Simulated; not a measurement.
## Preparing VInO4 (Cmcm) as a host crystal

Aim: the runs on the perfect crystal VInO4 (Cmcm) that a defect calculation needs first.

Program: an electronic-structure code. Level of theory: plane-wave PAW DFT, PBEsol; single point of the host's primitive cell on a dense mesh, in the first sound run; inputs show where later runs differ. Results are calculated unless marked as measured.

### Step 1. The starting structure

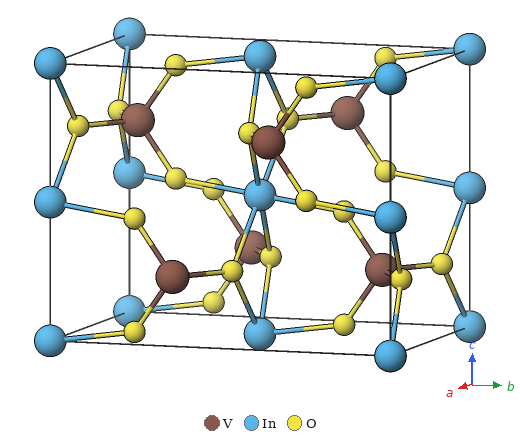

The cell as given, slightly off an axis (vanadium brown, indium blue, oxygen yellow). This picture shows the conventional cell, with its axes. Some periodic images of atoms are drawn too.

### Step 2. Primitive cell on a dense mesh

A dense mesh gives the host's converged energy, against which the supercell's sampling is tested.

File dense/input.yaml:

```yaml
crystal:
  lattice:
    - [2.8681240272, -4.273636403, 0.0]
    - [2.8681240272, 4.273636403, 0.0]
    - [0.0, 0.0, 6.6422474963]
  atoms:
    - { symbol: V, position: [0.6408744234, 0.3591255766, 0.25] }
    - { symbol: V, position: [0.3591255766, 0.6408744234, 0.75] }
    - { symbol: In, position: [0.0, 0.0, 0.5] }
    - { symbol: In, position: [0.0, 0.0, 0.0] }
    - { symbol: O, position: [0.2472764823, 0.7527235177, 0.5458145684] }
    - { symbol: O, position: [0.7527235177, 0.2472764823, 0.0458145684] }
    - { symbol: O, position: [0.7527235177, 0.2472764823, 0.4541854316] }
    - { symbol: O, position: [0.2472764823, 0.7527235177, 0.9541854316] }
    - { symbol: O, position: [0.7315664892, 0.7822399384, 0.75] }
    - { symbol: O, position: [0.2684335108, 0.2177600616, 0.25] }
    - { symbol: O, position: [0.7822399384, 0.7315664892, 0.25] }
    - { symbol: O, position: [0.2177600616, 0.2684335108, 0.75] }
basis:
  ecutwfc: 420
  xc_grid: 2
hamiltonian:
  xc: pbesol
kpoints:
  mp_grid: { grid: [6, 6, 4] }
scf:
  occupations: { method: fermi_dirac, width: 0.01 }
  max_iter: 80
```

Launch:

```bash
> dft run input.yaml --threads 4 --pin off --max-ram 7536MiB --backend cpu --events-out ev --progress --plain --runs-dir out
```

Numbers of over 12 decimals in the logs are rounded to 6 here.

The log of the run:

```text
Engine: dft, x86_64-unknown-linux-gnu
Pseudopotentials: kind: paw
Pseudopotential: V, paw, valence charge 13, recommended cutoff 420 eV (normal), V.paw
Pseudopotential: In, paw, valence charge 13, recommended cutoff 420 eV (normal), In.paw
Pseudopotential: O, paw, valence charge 6, recommended cutoff 420 eV (normal), O.paw
Functional definition: PBEsol
  exchange = pbesol_x
  correlation = pbesol_c
Crystal: 12 atoms, lattice volume = 162.832 Å³
Basis set: ecut = 420 eV, 3177 PW (Γ), exchange–correlation on 72×72×90 points (8 copies of the dense FFT grid, shifted against one another)
Bands: 62, of which v1, the nominal top of the filled ones, is band 50 counted from 1 (49 counted from 0)
Symmetry: 8 space group operations
Space group: Cmcm (ITA 63), of the structure as read, at distance tolerance 5.5e-5 Å
k-points: 39 of 144
Non-local potential: V, projectors of the file, l = 0: 3, l = 1: 2, l = 2: 3, l = 3: 1
Non-local potential: In, projectors of the file, l = 0: 2, l = 1: 2, l = 2: 2, l = 3: 2
Non-local potential: O, projectors of the file, l = 0: 2, l = 1: 2, l = 2: 1
PAW form: soft (Blöchl's): semilocal exchange-correlation on the pseudo side does not see the compensation charge
PAW frozen core: V, regenerated for the run's functional, and the local potential with it (the file was generated under x = pbe(κ = 0.804, μ = 0.219515), c = pbe(β = 0.066725))
PAW frozen core: In, regenerated for the run's functional, and the local potential with it (the file was generated under x = pbe(κ = 0.804, μ = 0.219515), c = pbe(β = 0.066725))
PAW frozen core: O, regenerated for the run's functional, and the local potential with it (the file was generated under x = pbe(κ = 0.804, μ = 0.219515), c = pbe(β = 0.066725))
PAW one-centre angular grid: V, 590 points (default); XC on 64 Gauss nodes
PAW one-centre angular grid: In, 590 points (default); XC on 64 Gauss nodes
PAW one-centre angular grid: O, 110 points (default); XC on 64 Gauss nodes
Initial density: superposition of atomic densities (neutral atoms: chi_scale 0, normalization atom), corrected by the library's trained network
Initial wavefunctions: pseudopotential atomic-orbital guess
Functional: x = pbesol(κ = 0.804, μ = 0.123457), c = pbesol(β = 0.046)
SCF iter   1: F=—  HF=-21312.857969 eV  |F-HF|=—  |Δ(HF+E_count)|=         —  Δρ=1.56e-2  dr2=3.32e-1  ethr=1.77e-3  ⟨swp⟩=6.0  Hψ=8552  notcnv=0  defer=15
preconditioner: auto → Resta (q_TF=auto, 2.515 Å⁻¹)  ε∞=5.9  [insulator: Δε(μ)=3.007 eV  Ē_g=12.062 eV  σ=0.010 eV  W_gap=1.00  n_scr=44 (ndim 8)  ℏωp=26.7 eV  f_vac=0.121  D(μ)=0.00/eV (n_scr^D=0)  ε∞_Penn≈5.9]
SCF iter   2: F=—  HF=-21312.815345 eV  |F-HF|=—  |Δ(HF+E_count)|=   4.26e-2  Δρ=1.13e-2  dr2=2.26e-1  ethr=3.32e-4  ⟨swp⟩=2.0  Hψ=3862  notcnv=0  defer=272
SCF iter   3: F=—  HF=-21312.787900 eV  |F-HF|=—  |Δ(HF+E_count)|=   2.74e-2  Δρ=3.11e-3  dr2=1.61e-2  ethr=2.26e-4  ⟨swp⟩=2.0  Hψ=3276  notcnv=0  defer=194
automatic band count: iteration 3 solves 60 bands in place of 62: the levels show a gap, and the empty bands left out lie too high to hold charge; the band table lists the bands solved (type scf.n_extra_bands for more)
SCF iter   4: F=—  HF=-21312.785577 eV  |F-HF|=—  |Δ(HF+E_count)|=   2.32e-3  Δρ=9.38e-4  dr2=1.24e-3  ethr=1.61e-5  ⟨swp⟩=2.0  Hψ=3262  notcnv=0  defer=155
automatic band count: iteration 4 solves 59 bands in place of 60: the levels show a gap, and the empty bands left out lie too high to hold charge; the band table lists the bands solved (type scf.n_extra_bands for more)
SCF iter   5: F=—  HF=-21312.785684 eV  |F-HF|=—  |Δ(HF+E_count)|=   1.07e-4  Δρ=4.56e-4  dr2=3.13e-4  ethr=1.24e-6  ⟨swp⟩=2.1  Hψ=3480  notcnv=0  defer=155
SCF iter   6: F=—  HF=-21312.785706 eV  |F-HF|=—  |Δ(HF+E_count)|=   2.15e-5  Δρ=1.24e-4  dr2=2.33e-5  ethr=3.13e-7  ⟨swp⟩=2.0  Hψ=2955  notcnv=0  defer=155
SCF iter   7: F=—  HF=-21312.785893 eV  |F-HF|=—  |Δ(HF+E_count)|=   1.88e-4  Δρ=3.86e-5  dr2=2.49e-6  ethr=2.33e-8  ⟨swp⟩=2.1  Hψ=3102  notcnv=0  defer=155
SCF iter   8: F=—  HF=-21312.785897 eV  |F-HF|=—  |Δ(HF+E_count)|=   3.75e-6  Δρ=1.22e-5  dr2=3.35e-7  ethr=2.49e-9  ⟨swp⟩=2.0  Hψ=3707  notcnv=0  defer=155
SCF iter   9: F=-21312.785897 eV  HF=-21312.785897 eV  |F-HF|=1.30e-8  |Δ(HF+E_count)|=   1.98e-7  Δρ=2.66e-6  dr2=1.76e-8  ethr=1.63e-10  ⟨swp⟩=2.0  Hψ=4382  notcnv=0
SCF 1 converged in 9 iterations: F = -21312.785897 eV  dr2 = 1.76e-8
  greatest PAW one-centre occupation: 1.000 electrons in one spin orbital (limit 2), on the V atom at site 1 (counted from 0), in its partial waves of l = 0
SCF converged after 9 iterations
Free energy (F): -21312.785897 eV
Harris-Foulkes:  -21312.785897 eV  (|F-HF|=1.30e-8)
Internal energy: -21312.785897 eV  (E = F + TS)
E sigma→0 (E₀):  -21312.785897 eV
Fermi energy:    6.795490 eV
--- Per-component energies (eV) ---
  E_band       = -784.280884
  E_kinetic    = 2555.368521
  E_local      = -8781.936801  (includes V_loc(G=0)·N_el)
  E_nonlocal   = 1034.476904
  E_hartree    = 3485.419241
  E_xc         = -1259.919107
  E_vxc        = -1266.404518  (∫ρ·V_xc dr)
  E_paw        = -11567.036181  (= ΣΔE_a)
  E_vpaw       = -1296.649808  (= ΣTr[D̂ρ^β])
  E_aug_tail   = 0.019745  (compensation charges beyond the density's cutoff)
  E_ewald      = -6780.231686
  E_core_change = 1.053466  (= ΣΔE_core)
  E_smearing   = -0.000000  (= −TS)
  E_closure    = -0.000000  (closes the sum)
  Σ components = -21312.785897   (vs F -21312.785897, Δ=0.00e0)
```

Elapsed: 6.2 s, on 4 threads of Intel Xeon Platinum 8488C (Sapphire Rapids), shared host; peak memory 0.77 GiB.

In the SCF lines HF is the Harris–Foulkes energy and dr2 the Hartree energy of the density residual, in eV; the loop may stop once dr2 is under the threshold and the program's other checks hold. Hψ counts applications of the Hamiltonian.

### Step 3. Self-consistent run

This step: plane-wave PAW DFT, PBEsol; single point of the defect-free supercell, a test of its k-points.

System of this step: VInO4 (Cmcm). The cell holds 48 atoms: 8 V, 8 In and 32 O. Cell: a = 10.825 Å, b = 8.776 Å, c = 10.294 Å, α = 68.6°, β = 49.0°, γ = 62.3°.

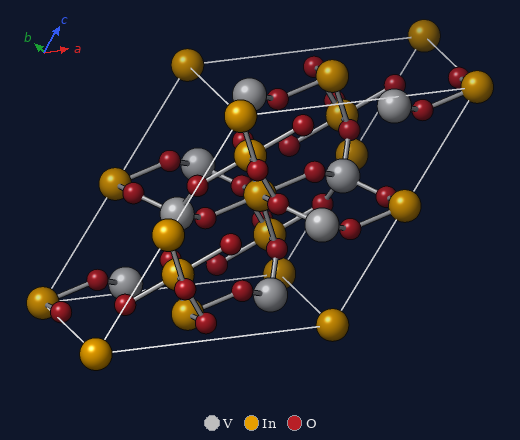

The cell of this step (vanadium light grey, indium orange, oxygen red). Bonds to atoms that aren't drawn are left out. Some periodic images of atoms are drawn too.

File pristine.sampling/input.yaml:

```yaml
crystal:
  lattice:
    - [0.0, 8.547272806, 6.6422474963]
    - [5.7362480544, 0.0, 6.6422474963]
    - [5.7362480544, 8.547272806, 0.0]
  atoms:
    - { symbol: V, position: [0.3045627883, 0.9454372117, 0.0545627883] }
    - { symbol: V, position: [0.3045627883, 0.9454372117, 0.5545627883] }
    - { symbol: V, position: [0.8045627883, 0.4454372117, 0.0545627883] }
    - { symbol: V, position: [0.8045627883, 0.4454372117, 0.5545627883] }
    - { symbol: V, position: [0.1954372117, 0.5545627883, 0.4454372117] }
    - { symbol: V, position: [0.1954372117, 0.5545627883, 0.9454372117] }
    - { symbol: V, position: [0.6954372117, 0.0545627883, 0.4454372117] }
    - { symbol: V, position: [0.6954372117, 0.0545627883, 0.9454372117] }
    - { symbol: In, position: [0.25, 0.25, 0.25] }
    - { symbol: In, position: [0.25, 0.25, 0.75] }
    - { symbol: In, position: [0.75, 0.75, 0.25] }
    - { symbol: In, position: [0.75, 0.75, 0.75] }
    - { symbol: In, position: [0.0, 0.0, 0.0] }
    - { symbol: In, position: [0.0, 0.0, 0.5] }
    - { symbol: In, position: [0.5, 0.5, 0.0] }
    - { symbol: In, position: [0.5, 0.5, 0.5] }
    - { symbol: O, position: [0.1492690431, 0.3965455254, 0.1034544746] }
    - { symbol: O, position: [0.1492690431, 0.3965455254, 0.6034544746] }
    - { symbol: O, position: [0.6492690431, 0.8965455254, 0.1034544746] }
    - { symbol: O, position: [0.6492690431, 0.8965455254, 0.6034544746] }
    - { symbol: O, position: [0.1465455254, 0.8992690431, 0.1007309569] }
    - { symbol: O, position: [0.1465455254, 0.8992690431, 0.6007309569] }
    - { symbol: O, position: [0.6465455254, 0.3992690431, 0.1007309569] }
    - { symbol: O, position: [0.6465455254, 0.3992690431, 0.6007309569] }
    - { symbol: O, position: [0.3507309569, 0.1034544746, 0.3965455254] }
    - { symbol: O, position: [0.3507309569, 0.1034544746, 0.8965455254] }
    - { symbol: O, position: [0.8507309569, 0.6034544746, 0.3965455254] }
    - { symbol: O, position: [0.8507309569, 0.6034544746, 0.8965455254] }
    - { symbol: O, position: [0.3534544746, 0.6007309569, 0.3992690431] }
    - { symbol: O, position: [0.3534544746, 0.6007309569, 0.8992690431] }
    - { symbol: O, position: [0.8534544746, 0.1007309569, 0.3992690431] }
    - { symbol: O, position: [0.8534544746, 0.1007309569, 0.8992690431] }
    - { symbol: O, position: [0.0092167554, 0.7407832446, 0.0161199692] }
    - { symbol: O, position: [0.0092167554, 0.7407832446, 0.5161199692] }
    - { symbol: O, position: [0.5092167554, 0.2407832446, 0.0161199692] }
    - { symbol: O, position: [0.5092167554, 0.2407832446, 0.5161199692] }
    - { symbol: O, position: [0.4907832446, 0.7592167554, 0.4838800308] }
    - { symbol: O, position: [0.4907832446, 0.7592167554, 0.9838800308] }
    - { symbol: O, position: [0.9907832446, 0.2592167554, 0.4838800308] }
    - { symbol: O, position: [0.9907832446, 0.2592167554, 0.9838800308] }
    - { symbol: O, position: [0.2338800308, 0.0161199692, 0.2407832446] }
    - { symbol: O, position: [0.2338800308, 0.0161199692, 0.7407832446] }
    - { symbol: O, position: [0.7338800308, 0.5161199692, 0.2407832446] }
    - { symbol: O, position: [0.7338800308, 0.5161199692, 0.7407832446] }
    - { symbol: O, position: [0.2661199692, 0.4838800308, 0.2592167554] }
    - { symbol: O, position: [0.2661199692, 0.4838800308, 0.7592167554] }
    - { symbol: O, position: [0.7661199692, 0.9838800308, 0.2592167554] }
    - { symbol: O, position: [0.7661199692, 0.9838800308, 0.7592167554] }
basis:
  ecutwfc: 420
  xc_grid: 2
hamiltonian:
  xc: pbesol
kpoints:
  mp_grid: { grid: [1, 1, 1] }
scf:
  occupations: { method: fermi_dirac, width: 0.01 }
  max_iter: 80
```

The log of the run:

```text
[...]
Crystal: 48 atoms, lattice volume = 651.329 Å³
Basis set: ecut = 420 eV, 12709 PW (Γ), exchange–correlation on 150×120×144 points (8 copies of the dense FFT grid, shifted against one another)
Bands: 248, of which v1, the nominal top of the filled ones, is band 200 counted from 1 (199 counted from 0)
Symmetry: 32 space group operations
[...]
k-points: 1
[...]
SCF iter   1: F=—  HF=-85251.491965 eV  |F-HF|=—  |Δ(HF+E_count)|=         —  Δρ=1.56e-2  dr2=1.33e0  ethr=1.77e-3  ⟨swp⟩=6.0  Hψ=890  notcnv=0  defer=31
[...]
SCF iter   9: F=-85251.200303 eV  HF=-85251.200303 eV  |F-HF|=6.42e-8  |Δ(HF+E_count)|=   7.32e-7  Δρ=2.55e-6  dr2=7.09e-8  ethr=1.63e-10  ⟨swp⟩=2.0  Hψ=436  notcnv=0
SCF 1 converged in 9 iterations: F = -85251.200303 eV  dr2 = 7.09e-8
[...]
SCF converged after 9 iterations
Free energy (F): -85251.200303 eV
[...]
Internal energy: -85251.200303 eV  (E = F + TS)
E sigma→0 (E₀):  -85251.200303 eV
Fermi energy:    6.796552 eV
[...]
```

Wall time 3.1 s (4 threads); peak memory 0.92 GiB.

This step gave:

| Quantity | Value |
| --- | --- |
| energy over dense mesh | -0.001182 eV/atom |

(Continued in part 2 of 3.)

[Logs are printed without paths, hosts, clocks, repeated set-up lines and the standing remarks that a program may print on its own settings, such as how far it seeks lower states.]

[Hosts, paths, dates, database ids (printed as entryN), source tags and the programs' standing remarks are cut or masked in the printed files.]

[Runs of the host that timed out are not shown.]

[For some hosts the program warned that the k-mesh of the response run may be too coarse for force constants and the static dielectric constant; such warnings are not always shown.]
